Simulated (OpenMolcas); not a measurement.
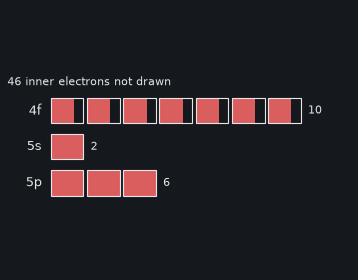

The outer shells of the leading configuration of the lowest level: a box for each of the 2l + 1 orbitals, shaded by the share of the shell that is filled, with the electron count at the right.

**Run report: Dy²⁺, multiconfigurational calculation (part 1 of 2)**

Dy²⁺, among 6 point charges of −1 e at 2.52 Å, octahedron (Oh), whose field is part of the energies. Computed at this level: state-averaged CASSCF, active space 10 electrons in the shell 4f, basis ANO-RCC-VTZP, DKH2 scalar Hamiltonian, spin-orbit coupling by RASSI with atomic mean-field integrals (OpenMolcas).

## The input
```
&GATEWAY
Coord
1

Dy 0.0 0.0 0.0
Basis=ANO-RCC-VTZP
Group=XYZ
NoMove
AngMom=0.0 0.0 0.0
AMFI
XField
3 Angstrom 0
2.520000 0.000000 0.000000 -1.000000
0.000000 2.520000 0.000000 -1.000000
0.000000 0.000000 2.520000 -1.000000
&SEWARD
&RASSCF
FileOrb=start.orb
Symmetry=1
Spin=5
nActEl=10 0 0
Inactive=15 12
Ras2=0 7
CIRoot=35 35 1
SDav=35
CIMx=300
Iter=120 100
PrWF=0.3
OrbListing=Nothing
MaxOrb=0
>>> COPY $Project.JobIph JOB001
&RASSCF
FileOrb=start.orb
Symmetry=1
Spin=3
nActEl=10 0 0
Inactive=15 12
Ras2=0 7
CIRoot=162 162 1
SDav=210
CIMx=300
Iter=120 100
PrWF=0.3
OrbListing=Nothing
MaxOrb=0
CIOnly
>>> COPY $Project.JobIph JOB002
&RASSCF
FileOrb=start.orb
Symmetry=1
Spin=1
nActEl=10 0 0
Inactive=15 12
Ras2=0 7
CIRoot=162 162 1
SDav=196
CIMx=300
Iter=120 100
PrWF=0.3
OrbListing=Nothing
MaxOrb=0
CIOnly
>>> COPY $Project.JobIph JOB003
&RASSI
NrOfJobIphs=3 33 106 31
1 2 3 4 5 6 7 8 9 10 11 12 13 14 15 16 17 18 19 20 21 22 23 24 25 26 27
28 29 30 31 32 33
1 2 3 4 5 6 7 8 9 10 11 12 13 14 15 16 17 18 19 20 21 22 23 24 25 26 27
28 29 30 31 32 33 34 35 36 37 38 39 40 41 42 43 44 45 46 47 48 49 50 51
52 53 54 55 56 57 58 59 60 61 62 63 64 65 66 67 68 69 70 71 72 73 74 75
76 77 78 79 80 81 82 83 84 85 86 87 88 89 90 91 92 93 94 95 96 97 98 99
100 101 102 103 104 105 106
1 2 3 4 5 6 7 8 9 10 11 12 13 14 15 16 17 18 19 20 21 22 23 24 25 26 27
28 29 30 31
IphNames
JOB001
JOB002
JOB003
EJob
SpinOrbit
DIPRint=1.0
SOCoupling=1000.0
Subsets=2
Property=9
'ANGMOM' 1 'ANGMOM' 2 'ANGMOM' 3 'MLTPL  1' 1 'MLTPL  1' 2 'MLTPL  1' 3
'AMFI' 1 'AMFI' 2 'AMFI' 3
SOProperty=3
'ANGMOM' 1 'ANGMOM' 2 'ANGMOM' 3
```

The file start.orb holds starting orbitals from an earlier step. A driver script formed the levels outside the program, from RASSI's spin-orbit matrix and the active-space energies, averaged over the components of each term or state.

Launched with:
```bash
OMP_NUM_THREADS=1 MOLCAS_MEM=2252 MOLCAS_PROJECT=a pymolcas a.inp > a.log  # once for each step of the input, in one work folder
```

## Output (extracts)
```
--- SEWARD ---
Basis set label: DY.ANO-RCC...8S7P5D3F2G1H.

      Electronic valence basis set:
      ------------------
      Associated Effective Charge  66.000000 au
      Associated Actual Charge     66.000000 au
      Nuclear Model: Point charge

      Shell  nPrim  nBasis  Cartesian Spherical Contaminant
         s      25       8        X
         p      22       7        X
         d      15       5                 X
         f      11       3                 X
         g       4       2                 X
         h       2       1                 X
                  Relativistic Douglas-Kroll-Hess integrals:
                    - DKH order of Hamiltonian: 2
                    - DKH order of Properties : 0
                  Atomic mean-field integrals
--- RASSCF ---
Wave function specifications:
      -----------------------------

      Number of closed shell electrons          54
      Number of electrons in active shells      10
      Max number of holes in RAS1 space          0
      Max nr of electrons in RAS3 space          0
      Number of inactive orbitals               27
      Number of active orbitals                  7
      Number of secondary orbitals              70
      Spin quantum number                      2.0
      State symmetry                             1
Orbital specifications:
      -----------------------

      Symmetry species                           1   2
                                                ag  au
      Frozen orbitals                            0   0
      Inactive orbitals                         15  12
      Active orbitals                            0   7
      RAS1 orbitals                              0   0
      RAS2 orbitals                              0   7
      RAS3 orbitals                              0   0
      Secondary orbitals                        36  34
      Deleted orbitals                           0   0
      Number of basis functions                 51  53
      Number of CSFs                            35
      Number of root(s) required                35
      Iter CI   SX   CI       RASSCF       Energy    max ROT     max BLB   max BLB  Level Ln srch  Step   QN
          iter iter root      energy       change     param      element    value   shift minimum  type update
 Nr of preliminary CI iterations:   1
      Total energies have been shifted. Add               -12000.00 au
        1   1   16    0  -148.20239011    0.00E+00   4.12E-02   14  30 2 -1.13E-01*  0.02   0.00    SX    NO
        2   1   14    0  -148.19072119    1.17E-02*  4.80E-02   16  32 2  1.59E-01*  0.00   0.00    SX    NO
        3   1   15    0  -148.16556409    2.52E-02*  6.53E-02   14  30 2 -2.14E-01*  0.12   0.00    SX    NO
        4   1   13    0  -148.12243745    4.31E-02* -7.99E-02   14  30 2  2.97E-01*  0.00   0.00    SX    NO
        5   1   15    0  -148.07355274    4.89E-02*  4.69E-02   14  30 2 -3.46E-01*  0.24   0.44    SX   YES
        6   1   13    0  -148.21867417   -1.45E-01* -5.40E-03   14  30 2  3.05E-02*  0.00   0.92    QN   YES
        7   1   13    0  -148.21977030   -1.10E-03*  1.28E-03   14  30 2 -7.78E-03*  0.00   0.81    QN   YES
        8   1   11    0  -148.21985133   -8.10E-05*  2.90E-04    9  28 2  6.51E-04*  0.00   0.96    QN   YES
        9   1    9    0  -148.21985219   -8.57E-07* -7.47E-05    9  28 2 -9.49E-05   0.00   0.90    QN   YES
       10   1    8    0  -148.21985222   -3.07E-08*  1.23E-05   12  22 2 -1.66E-05   0.00   0.97    QN   YES
       11   1    6    0  -148.21985222   -7.64E-10   1.28E-06    9  28 2  5.83E-06   0.00   0.89    QN   YES
      Convergence after 11 iterations
       12   1    6    0  -148.21985222   -2.91E-11   1.28E-06    9  18 1  3.47E-07   0.00   0.89    QN   YES
      Natural orbitals and occupation numbers for root  1
      sym 2:   1.159486   1.000000   1.840514   1.159486   1.840514   1.840514   1.159486
      Natural orbitals and occupation numbers for root  2
      sym 2:   1.248808   1.573776   1.674805   1.097251   1.706166   1.283983   1.415211
      Natural orbitals and occupation numbers for root  3
      sym 2:   1.724449   1.596515   1.247213   1.383195   1.132024   1.698227   1.218377
::    RASSCF root number  1 Total energy: -12148.29468607
::    RASSCF root number  2 Total energy: -12148.29465101
::    RASSCF root number  3 Total energy: -12148.29465101
::    RASSCF root number  4 Total energy: -12148.29465101
::    RASSCF root number  5 Total energy: -12148.29463361
::    RASSCF root number  6 Total energy: -12148.29463361
::    RASSCF root number  7 Total energy: -12148.29403368
::    RASSCF root number  8 Total energy: -12148.29403368
::    RASSCF root number  9 Total energy: -12148.29403368
::    RASSCF root number 10 Total energy: -12148.29397669
::    RASSCF root number 11 Total energy: -12148.29397669
::    RASSCF root number 12 Total energy: -12148.29397669
::    RASSCF root number 13 Total energy: -12148.29388481
::    RASSCF root number 14 Total energy: -12148.22018811
::    RASSCF root number 15 Total energy: -12148.22018811
::    RASSCF root number 16 Total energy: -12148.22018811
::    RASSCF root number 17 Total energy: -12148.21987080
::    RASSCF root number 18 Total energy: -12148.21972999
::    RASSCF root number 19 Total energy: -12148.21972999
::    RASSCF root number 20 Total energy: -12148.21972999
::    RASSCF root number 21 Total energy: -12148.21926680
::    RASSCF root number 22 Total energy: -12148.17822396
::    RASSCF root number 23 Total energy: -12148.17822396
::    RASSCF root number 24 Total energy: -12148.17822396
::    RASSCF root number 25 Total energy: -12148.17725513
::    RASSCF root number 26 Total energy: -12148.17725513
::    RASSCF root number 27 Total energy: -12148.17680016
::    RASSCF root number 28 Total energy: -12148.17680016
::    RASSCF root number 29 Total energy: -12148.17680016
::    RASSCF root number 30 Total energy: -12148.17615995
--- RASSCF ---
Wave function specifications:
      -----------------------------

      Number of closed shell electrons          54
      Number of electrons in active shells      10
      Max number of holes in RAS1 space          0
      Max nr of electrons in RAS3 space          0
      Number of inactive orbitals               27
      Number of active orbitals                  7
      Number of secondary orbitals              70
      Spin quantum number                      1.0
      State symmetry                             1
Orbital specifications:
      -----------------------

      Symmetry species                           1   2
                                                ag  au
      Frozen orbitals                            0   0
      Inactive orbitals                         15  12
      Active orbitals                            0   7
      RAS1 orbitals                              0   0
      RAS2 orbitals                              0   7
      RAS3 orbitals                              0   0
      Secondary orbitals                        36  34
      Deleted orbitals                           0   0
      Number of basis functions                 51  53
      Number of CSFs                           210
      Number of root(s) required               162
      Iter CI   SX   CI       RASSCF       Energy    max ROT     max BLB   max BLB  Level Ln srch  Step   QN
          iter iter root      energy       change     param      element    value   shift minimum  type update
 Nr of preliminary CI iterations:   1
        1   1    0    0-12148.11915689    0.00E+00   0.00E+00   15  31 2 -9.75E-03*  0.00   0.00    SX    NO
      Natural orbitals and occupation numbers for root  1
      sym 2:   1.415066   1.436322   1.440052   1.422794   1.436035   1.428121   1.421610
      Natural orbitals and occupation numbers for root  2
      sym 2:   1.425364   1.436521   1.435221   1.419447   1.433575   1.428992   1.420880
      Natural orbitals and occupation numbers for root  3
      sym 2:   1.436810   1.438613   1.417259   1.423232   1.415175   1.433131   1.435780
::    RASSCF root number  1 Total energy: -12148.20616245
::    RASSCF root number  2 Total energy: -12148.20616245
::    RASSCF root number  3 Total energy: -12148.20616245
::    RASSCF root number  4 Total energy: -12148.20615926
::    RASSCF root number  5 Total energy: -12148.20615926
::    RASSCF root number  6 Total energy: -12148.20615926
::    RASSCF root number  7 Total energy: -12148.20603011
::    RASSCF root number  8 Total energy: -12148.20601531
::    RASSCF root number  9 Total energy: -12148.20601531
::    RASSCF root number 10 Total energy: -12148.20601531
::    RASSCF root number 11 Total energy: -12148.20600531
::    RASSCF root number 12 Total energy: -12148.20600531
::    RASSCF root number 13 Total energy: -12148.20597548
::    RASSCF root number 14 Total energy: -12148.20597548
::    RASSCF root number 15 Total energy: -12148.20597548
::    RASSCF root number 16 Total energy: -12148.18172013
::    RASSCF root number 17 Total energy: -12148.18172013
::    RASSCF root number 18 Total energy: -12148.18172013
::    RASSCF root number 19 Total energy: -12148.18163150
::    RASSCF root number 20 Total energy: -12148.18163150
::    RASSCF root number 21 Total energy: -12148.18163150
::    RASSCF root number 22 Total energy: -12148.18122205
::    RASSCF root number 23 Total energy: -12148.18122205
::    RASSCF root number 24 Total energy: -12148.18112714
::    RASSCF root number 25 Total energy: -12148.18112714
::    RASSCF root number 26 Total energy: -12148.18112714
::    RASSCF root number 27 Total energy: -12148.17205072
::    RASSCF root number 28 Total energy: -12148.17205072
::    RASSCF root number 29 Total energy: -12148.17205072
::    RASSCF root number 30 Total energy: -12148.17204893
--- RASSCF ---
Wave function specifications:
      -----------------------------

      Number of closed shell electrons          54
      Number of electrons in active shells      10
      Max number of holes in RAS1 space          0
      Max nr of electrons in RAS3 space          0
      Number of inactive orbitals               27
      Number of active orbitals                  7
      Number of secondary orbitals              70
      Spin quantum number                      0.0
      State symmetry                             1
Orbital specifications:
      -----------------------

      Symmetry species                           1   2
                                                ag  au
      Frozen orbitals                            0   0
      Inactive orbitals                         15  12
      Active orbitals                            0   7
      RAS1 orbitals                              0   0
      RAS2 orbitals                              0   7
      RAS3 orbitals                              0   0
      Secondary orbitals                        36  34
      Deleted orbitals                           0   0
      Number of basis functions                 51  53
      Number of CSFs                           196
      Number of root(s) required               162
      Iter CI   SX   CI       RASSCF       Energy    max ROT     max BLB   max BLB  Level Ln srch  Step   QN
          iter iter root      energy       change     param      element    value   shift minimum  type update
 Nr of preliminary CI iterations:   1
        1   1    0    0-12148.04436140    0.00E+00   0.00E+00   15  31 2 -1.68E-02*  0.00   0.00    SX    NO
      Natural orbitals and occupation numbers for root  1
      sym 2:   1.253852   1.493144   1.530576   1.241842   1.581860   1.389143   1.509584
      Natural orbitals and occupation numbers for root  2
      sym 2:   1.609898   1.388753   1.346246   1.616833   1.401081   1.389143   1.248047
      Natural orbitals and occupation numbers for root  3
      sym 2:   1.208408   1.270774   1.664786   1.326990   1.418358   1.493940   1.616744
::    RASSCF root number  1 Total energy: -12148.15220465
::    RASSCF root number  2 Total energy: -12148.15220465
::    RASSCF root number  3 Total energy: -12148.15220446
::    RASSCF root number  4 Total energy: -12148.15220446
::    RASSCF root number  5 Total energy: -12148.15220446
::    RASSCF root number  6 Total energy: -12148.15216323
::    RASSCF root number  7 Total energy: -12148.15216323
::    RASSCF root number  8 Total energy: -12148.15216323
::    RASSCF root number  9 Total energy: -12148.15211889
::    RASSCF root number 10 Total energy: -12148.15211889
::    RASSCF root number 11 Total energy: -12148.15211889
::    RASSCF root number 12 Total energy: -12148.15195454
::    RASSCF root number 13 Total energy: -12148.15191824
::    RASSCF root number 14 Total energy: -12148.15191824
::    RASSCF root number 15 Total energy: -12148.15191824
::    RASSCF root number 16 Total energy: -12148.15190608
::    RASSCF root number 17 Total energy: -12148.15190608
::    RASSCF root number 18 Total energy: -12148.13627522
::    RASSCF root number 19 Total energy: -12148.13627522
::    RASSCF root number 20 Total energy: -12148.13627522
::    RASSCF root number 21 Total energy: -12148.13547029
::    RASSCF root number 22 Total energy: -12148.13547029
::    RASSCF root number 23 Total energy: -12148.12438953
::    RASSCF root number 24 Total energy: -12148.12394044
::    RASSCF root number 25 Total energy: -12148.12394044
::    RASSCF root number 26 Total energy: -12148.12394044
::    RASSCF root number 27 Total energy: -12148.12359264
::    RASSCF root number 28 Total energy: -12148.12359264
::    RASSCF root number 29 Total energy: -12148.12279094
::    RASSCF root number 30 Total energy: -12148.12279094
```

(Continued in part 2.) Outcome of the run: converged.

The OpenMolcas run behind this took 76 s (wall time) on one thread of Arm Neoverse V1. The host was shared, so the time is rough.
